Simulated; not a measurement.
**BN: random displacements**

Aim: for BN, compute energies and forces of randomly disturbed cells.

Program: an electronic-structure code. Level of theory: DFT PBE+D3(BJ), scalar-relativistic, plane waves, PAW. These are calculated values, not measurements.

## Step 1: The structure to begin with

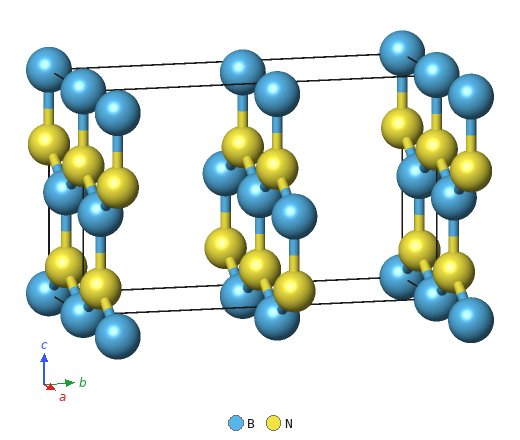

Start, viewed slightly off an axis; boron blue, nitrogen yellow. 2×1×1 cells are drawn. Atoms on the faces are drawn again on the opposite ones. The cell drawn here is the conventional one.

Structure file:

```cif
data_structure
_symmetry_space_group_name_H-M 'P 1'
_symmetry_Int_Tables_number 1
_cell_length_a 4.1121
_cell_length_b 2.5017
_cell_length_c 3.7127
_cell_angle_alpha 80.290
_cell_angle_beta 36.846
_cell_angle_gamma 62.865
_cell_volume 18.95
loop_
_atom_site_label
_atom_site_type_symbol
_atom_site_fract_x
_atom_site_fract_y
_atom_site_fract_z
_atom_site_occupancy
B1 B 0.00005 0.00005 0.99995 1
N1 N 0.66665 0.66665 0.33335 1
```

The structure comes from the Materials Project (structure only).

## Step 2: Probe: one point at the start

Contents of input.yaml:

```yaml
crystal:
  lattice:
    - [0.0, 3.49531583, 2.16609124]
    - [1.2516321, 0.0, 2.16609124]
    - [1.2516321, 3.49531583, 0.0]
  atoms:
    - { symbol: B, position: [4.865e-05, 4.865e-05, 0.99995135] }
    - { symbol: "N", position: [0.66665134, 0.66665134, 0.33334866] }
basis:
  ecutwfc: 420
kpoints:
  mp_grid: { grid: [8, 8, 8] }
hamiltonian:
  xc: pbe
  dispersion: d3bj
scf:
  occupations: { method: gaussian, width: 0.1 }
output:
  forces: true
  stress: true
  eigenvalues: true
```

Started as:

```sh
dft run input.yaml --threads 1 --pin off --max-ram 2560MiB --backend cpu --events-out ev --progress --plain --runs-dir out
```

Output, shortened:

```text
Warning: RAYON_NUM_THREADS=1 ignored (pool sized by the plan → 1); use --threads N
[...]
Pseudopotentials: kind: paw
Pseudopotential: B, paw, valence charge 3, recommended cutoff 420 eV (normal), B.paw
Pseudopotential: N, paw, valence charge 5, recommended cutoff 420 eV (normal), N.paw
Functional definition: PBE
[...]
Crystal: 2 atoms, lattice volume = 18.953 Å³
Basis set: ecut = 420 eV, 365 PW (Γ), exchange–correlation on 60×36×50 points (8 copies of the dense FFT grid, shifted against one another)
Bands: 8, of which v1, the nominal top of the filled ones, is band 4 counted from 1 (3 counted from 0)
Symmetry: 4 space group operations
Space group: Fmm2 (ITA 42), of the structure as read, at distance tolerance 2.7e-5 Å
k-points: 95 of 512 (time reversal used)
[...]
SCF iter   1: F=—  HF=-542.678394 eV  |F-HF|=—  |Δ(HF+E_count)|=         —  Δρ=1.81e-3  dr2=2.51e-4  ethr=1.77e-3  ⟨swp⟩=4.0  Hψ=4951  notcnv=0
[...]
SCF iter   6: F=-542.679546 eV  HF=-542.679546 eV  |F-HF|=5.51e-9  |Δ(HF+E_count)|=   2.68e-7  Δρ=3.54e-6  dr2=5.21e-10  ethr=7.61e-10  ⟨swp⟩=2.5  Hψ=2734  notcnv=0
[...]
SCF converged after 6 iterations
Free energy (F): -542.679546 eV
[...]
E sigma→0 (E₀):  -542.679546 eV
Fermi energy:    6.271506 eV
[...]
--- Forces (eV/Å), atoms counted from 1 ---
  atom   1  B     -0.00000000     0.00000000     0.00942342
  atom   2  N      0.00000000    -0.00000000    -0.00942095
[...]
--- Stress (GPa, compression-positive) ---
        1.710837       0.000000       0.000000
        0.000000      -1.013445      -0.000000
        0.000000      -0.000000       1.749595
  P = ⅓ Tr σ = 0.8157 GPa (8.157 kbar)
--- Band table (eV; the first three rows and the last of 95) ---
  k-point 0: bands = ["-13.5334", "-0.1497", "2.9125", "2.9200", "9.1953", "15.8694", "15.9290", "17.2928"]
[...]
```

Run time: 3.6 s. Hardware: 1 thread of Intel Xeon at 2.50GHz (Skylake/Cascade Lake), shared host; peak memory 0.3 GiB.

The cell is taken as given, not relaxed at this level.

## Step 3: The reference: the undisturbed cell on the scan's mesh

Contents of input.yaml:

```yaml
crystal:
  lattice:
    - [0.0, 0.0, 4.33218248]
    - [2.5032642, 3.49531583, 2.16609124]
    - [-2.5032642, 3.49531583, 2.16609124]
  atoms:
    - { symbol: B, position: [0.50004865, 0.75, 0.25] }
    - { symbol: B, position: [0.50004865, 0.25, 0.75] }
    - { symbol: B, position: [4.865e-05, 0.5, 0.5] }
    - { symbol: B, position: [4.865e-05, 0.0, 0.0] }
    - { symbol: "N", position: [0.16665134, 0.75, 0.25] }
    - { symbol: "N", position: [0.16665134, 0.25, 0.75] }
    - { symbol: "N", position: [0.66665134, 0.5, 0.5] }
    - { symbol: "N", position: [0.66665134, 0.0, 1.0] }
basis:
  ecutwfc: 420
kpoints:
  mp_grid: { grid: [6, 6, 6] }
hamiltonian:
  xc: pbe
  dispersion: d3bj
scf:
  occupations: { method: cold, width: 0.4 }
output:
  forces: true
  stress: true
  eigenvalues: true
```

Started as:

```sh
dft run input.yaml --threads 1 --pin off --max-ram 2560MiB --backend cpu --events-out ev --progress --plain --runs-dir out
```

Output:

```text
Warning: RAYON_NUM_THREADS=1 ignored (pool sized by the plan → 1); use --threads N
Engine: dft, x86_64-unknown-linux-gnu
[... 4 set-up lines as earlier in the session ...]
  parameter kappa = 0.804
  parameter beta = 0.06672455060314922
  exchange = pbe_x(kappa = kappa, mu = beta*pi^2/3)
  correlation = pbe_c(beta = beta)
Crystal: 8 atoms, lattice volume = 75.811 Å³
Basis set: ecut = 420 eV, 1485 PW (Γ), exchange–correlation on 60×72×72 points (8 copies of the dense FFT grid, shifted against one another)
Bands: 24, of which v1, the nominal top of the filled ones, is band 16 counted from 1 (15 counted from 0)
Symmetry: 16 space group operations
Space group: Fmm2 (ITA 42), of the structure as read, at distance tolerance 4.2e-5 Å
k-points: 46 of 216 (time reversal used)
Non-local potential: B, projectors of the file, l = 0: 2, l = 1: 2, l = 2: 1
Non-local potential: N, projectors of the file, l = 0: 2, l = 1: 2, l = 2: 1
PAW form: soft (Blöchl's): semilocal exchange-correlation on the pseudo side does not see the compensation charge
PAW one-centre angular grid: B, 110 points (default); XC on 64 Gauss nodes
PAW one-centre angular grid: N, 110 points (default); XC on 64 Gauss nodes
Initial density: superposition of atomic densities (neutral atoms: chi_scale 0, normalization atom), corrected by the library's trained network
Initial wavefunctions: pseudopotential atomic-orbital guess
Functional: x = pbe(κ = 0.804, μ = 0.2195149727645171), c = pbe(β = 0.06672455060314922)
SCF iter   1: F=—  HF=-2170.714157 eV  |F-HF|=—  |Δ(HF+E_count)|=         —  Δρ=1.90e-3  dr2=1.17e-3  ethr=1.77e-3  ⟨swp⟩=5.4  Hψ=5230  notcnv=0
preconditioner: auto → none  [insulator: Δε(μ)=3.837 eV  Ē_g=15.717 eV  σ=0.400 eV  W_gap=1.00  n_scr=14 (ndim 8)  ℏωp=24.1 eV  f_vac=0.044  D(μ)=-0.00/eV (n_scr^D=0)  ε∞_Penn≈3.4]
SCF iter   2: F=—  HF=-2170.717525 eV  |F-HF|=—  |Δ(HF+E_count)|=   3.37e-3  S|Δr|=    0.00e0  Δρ=9.30e-4  dr2=2.11e-4  ethr=3.64e-6  ⟨swp⟩=2.0  Hψ=2201  notcnv=0  defer=1
SCF iter   3: F=—  HF=-2170.718023 eV  |F-HF|=—  |Δ(HF+E_count)|=   4.97e-4  S|Δr|=    0.00e0  Δρ=5.12e-4  dr2=3.19e-5  ethr=6.59e-7  ⟨swp⟩=2.0  Hψ=1518  notcnv=0
automatic band count: iteration 3 solves 23 bands in place of 24: the levels show a gap, and the empty bands left out lie too high to hold charge; the band table lists the bands solved (type scf.n_extra_bands for more)
SCF iter   4: F=—  HF=-2170.718367 eV  |F-HF|=—  |Δ(HF+E_count)|=   3.45e-4  S|Δr|=    0.00e0  Δρ=7.60e-5  dr2=1.37e-6  ethr=9.95e-8  ⟨swp⟩=2.0  Hψ=1686  notcnv=0
SCF iter   5: F=—  HF=-2170.718376 eV  |F-HF|=—  |Δ(HF+E_count)|=   8.17e-6  S|Δr|=    0.00e0  Δρ=2.14e-5  dr2=1.65e-7  ethr=4.29e-9  ⟨swp⟩=2.0  Hψ=1686  notcnv=0
SCF iter   6: F=-2170.718376 eV  HF=-2170.718376 eV  |F-HF|=3.61e-9  |Δ(HF+E_count)|=   1.68e-7  S|Δr|=    0.00e0  Δρ=1.83e-6  dr2=1.25e-9  ethr=3.13e-10  ⟨swp⟩=9.1  Hψ=5101  notcnv=0
SCF 1 converged in 6 iterations: F = -2170.718376 eV  dr2 = 1.25e-9
SCF converged after 6 iterations
Stability not checked: this state was not tested for a lower state beside it, because cold or Methfessel-Paxton smearing, or corrected tetrahedra, fill the levels in a way that the test cannot read (fill_not_monotonic; see scf.lower_state_search)
Free energy (F): -2170.718376 eV
Harris-Foulkes:  -2170.718376 eV  (|F-HF|=3.61e-9)
Internal energy: -2170.718376 eV  (E = F + TS)
E sigma→0 (E₀):  -2170.718376 eV
Fermi energy:    6.571694 eV
Step filling:    the computed levels leave a gap of 3.8526 eV = 9.6 smearing widths at the electron count; against every level under it full and every level over it empty, smearing changes F+E_penalty+E_count by -1.73e-12 meV and its σ→0 estimate by -1.54e-10 meV
--- Per-component energies (eV) ---
  E_band       = -92.712561
  E_kinetic    = 733.855089
  E_local      = -1494.256764  (includes V_loc(G=0)·N_el)
  E_nonlocal   = 231.383493
  E_hartree    = 492.641391
  E_xc         = -368.823715
  E_vxc        = -457.554369  (∫ρ·V_xc dr)
  E_paw        = -827.320928  (= ΣΔE_a)
  E_vpaw       = -91.422244  (= ΣTr[D̂ρ^β])
  E_aug_tail   = 0.000399  (compensation charges beyond the density's cutoff)
  E_ewald      = -937.135125
  E_disp       = -1.062216  (pairwise vdW)
  E_smearing   = 0.000000  (= −TS)
  E_closure    = -0.000000  (closes the sum)
  Σ components = -2170.718376   (vs F -2170.718376, Δ=0.00e0)
--- Forces (eV/Å), atoms counted from 1 ---
  atom   1  B      0.00000000    -0.00000000     0.00958391
  atom   2  B      0.00000000    -0.00000000     0.00958391
  atom   3  B      0.00000000     0.00000000     0.00958391
  atom   4  B      0.00000000    -0.00000000     0.00958391
  atom   5  N      0.00000000     0.00000000    -0.00958313
  atom   6  N      0.00000000     0.00000000    -0.00958313
  atom   7  N      0.00000000     0.00000000    -0.00958313
  atom   8  N      0.00000000     0.00000000    -0.00958313
  max |Σ_I F_I| component: 3.12e-6 eV/Å
--- Stress (GPa, compression-positive) ---
        1.709112      -0.000000      -0.000000
       -0.000000      -1.015151      -0.000000
       -0.000000      -0.000000       1.751969
  P = ⅓ Tr σ = 0.8153 GPa (8.153 kbar)
--- Band table (eV; the first three rows and the last of 46) ---
  k-point 0: bands = ["-13.5335", "-10.4279", "-10.4279", "-10.2883", "-4.5604", "-3.3653", "-3.3653", "-1.6825", "-1.6825", "-0.1498", "0.0757", "2.6761", "2.6761", "2.8764", "2.9124", "2.9198", "8.1857", "9.1953", "10.2171", "10.2171", "14.2368", "15.8694", "15.9290"]
  k-point 1: bands = ["-13.4195", "-11.1368", "-10.2308", "-9.9288", "-4.4949", "-3.7413", "-2.5039", "-2.4858", "-0.7157", "-0.3127", "-0.1558", "1.5566", "2.4966", "2.7121", "3.0404", "3.7662", "8.3376", "9.3858", "9.6507", "11.2758", "14.8119", "15.8786", "16.2954"]
  k-point 2: bands = ["-13.0863", "-11.8862", "-10.0744", "-9.7689", "-4.2950", "-3.6888", "-2.9381", "-1.2823", "-1.2595", "-0.1099", "0.3105", "0.6920", "1.4418", "2.1444", "3.4858", "4.2898", "8.6994", "9.0481", "10.8384", "12.2628", "15.8385", "15.8592", "16.0349"]
  k-point 45: bands = ["-11.9222", "-11.9222", "-11.0033", "-11.0033", "-3.3788", "-3.3788", "-1.2812", "-1.2812", "0.0460", "0.0460", "0.3209", "0.3209", "1.0246", "1.0246", "2.3197", "2.3197", "10.4316", "10.4316", "12.0730", "12.0730", "14.6010", "14.6010", "14.7435"]
```

It took 11 s on 1 thread of Intel Xeon at 2.50GHz (Skylake/Cascade Lake), shared host; peak memory 0.36 GiB.

The cell is repeated 4 times, 8 atoms in all. Reference values: F = -2170.7184 eV; pressure 0.82 GPa; largest force 0.010 eV/Å; gap on the mesh 3.85 eV.

## Step 4: Next: random displacements

All atoms are moved at random with no net shift, in some cells together with a random strain.

## Step 5: rms move = 0.311 Å

Contents of input.yaml:

```yaml
crystal:
  lattice:
    - [-0.1052247828, 0.0237622154, 4.5546933392]
    - [2.4072011468, 3.5833912515, 2.2357166171]
    - [-2.3389571675, 3.4591569439, 2.3573206506]
  atoms:
    - { symbol: B, position: [0.5401170839, 0.7780628948, 0.210358933] }
    - { symbol: B, position: [0.4763963113, 0.2490631514, 0.7193319083] }
    - { symbol: B, position: [-0.0521522981, 0.5931659494, 0.5464698896] }
    - { symbol: B, position: [-0.0749357792, -0.0455529362, 0.0251558469] }
    - { symbol: "N", position: [0.1890409474, 0.7181957079, 0.2417557501] }
    - { symbol: "N", position: [0.2382851067, 0.2347656854, 0.7717287709] }
    - { symbol: "N", position: [0.6651711517, 0.4975546931, 0.4478848971] }
    - { symbol: "N", position: [0.6848774364, -0.0252551457, 1.037314004] }
basis:
  ecutwfc: 420
kpoints:
  mp_grid: { grid: [6, 6, 6] }
hamiltonian:
  xc: pbe
  dispersion: d3bj
scf:
  occupations: { method: cold, width: 0.4 }
output:
  forces: true
  stress: true
  eigenvalues: true
```

Started as:

```sh
dft run input.yaml --threads 1 --pin off --max-ram 2560MiB --backend cpu --events-out ev --progress --plain --runs-dir out
```

Output, shortened:

```text
Warning: RAYON_NUM_THREADS=1 ignored (pool sized by the plan → 1); use --threads N
[...]
[... 4 set-up lines as earlier in the session ...]
[...]
Crystal: 8 atoms, lattice volume = 75.767 Å³
Basis set: ecut = 420 eV, 1475 PW (Γ), exchange–correlation on 64×72×72 points (8 copies of the dense FFT grid, shifted against one another)
Bands: 24, of which v1, the nominal top of the filled ones, is band 16 counted from 1 (15 counted from 0)
Symmetry: 1 space group operations
Space group: P1 (ITA 1), of the structure as read, at distance tolerance 4.2e-5 Å
k-points: 112 of 216 (time reversal used)
[...]
SCF iter   1: F=—  HF=-2147.074980 eV  |F-HF|=—  |Δ(HF+E_count)|=         —  Δρ=1.88e-2  dr2=2.74e-1  ethr=1.77e-3  ⟨swp⟩=5.3  Hψ=13283  notcnv=0
[...]
Step filling:    the computed levels leave a gap of 0.8261 eV = 7.0 smearing widths at the electron count; against every level under it full and every level over it empty, smearing changes F+E_penalty+E_count by +1.05e-7 meV and its σ→0 estimate by -2.12e-6 meV
[...]
--- Forces (eV/Å), atoms counted from 1 ---
  atom   1  B    -20.93889579    -3.06318127   -19.36720492
  atom   2  B      7.40049890    -4.27837789    42.75341609
  atom   3  B     -3.97570446    -4.94706103    -1.36888562
  atom   4  B     -0.77795277    -3.71461444    46.57960947
  atom   5  N      3.75301839     1.15881270    -0.48711838
  atom   6  N     -5.19942691     6.69165990   -48.62441603
  atom   7  N     -4.56431637     2.09630220     4.77898663
  atom   8  N     24.30297803     6.05644735   -24.26427457
[...]
--- Stress (GPa, compression-positive) ---
       73.233956       0.614258      47.627225
        0.614224      -4.454153     -20.519535
       47.627222     -20.519527     176.441338
  P = ⅓ Tr σ = 81.7404 GPa (817.404 kbar)
--- Band table (eV; the first three rows and the last of 112) ---
[... band rows left out ...]
[...]
```

Wall time 64 s (1 thread of Intel Xeon at 2.50GHz (Skylake/Cascade Lake), shared host); peak memory 0.44 GiB.

[end of part 1 of 2]
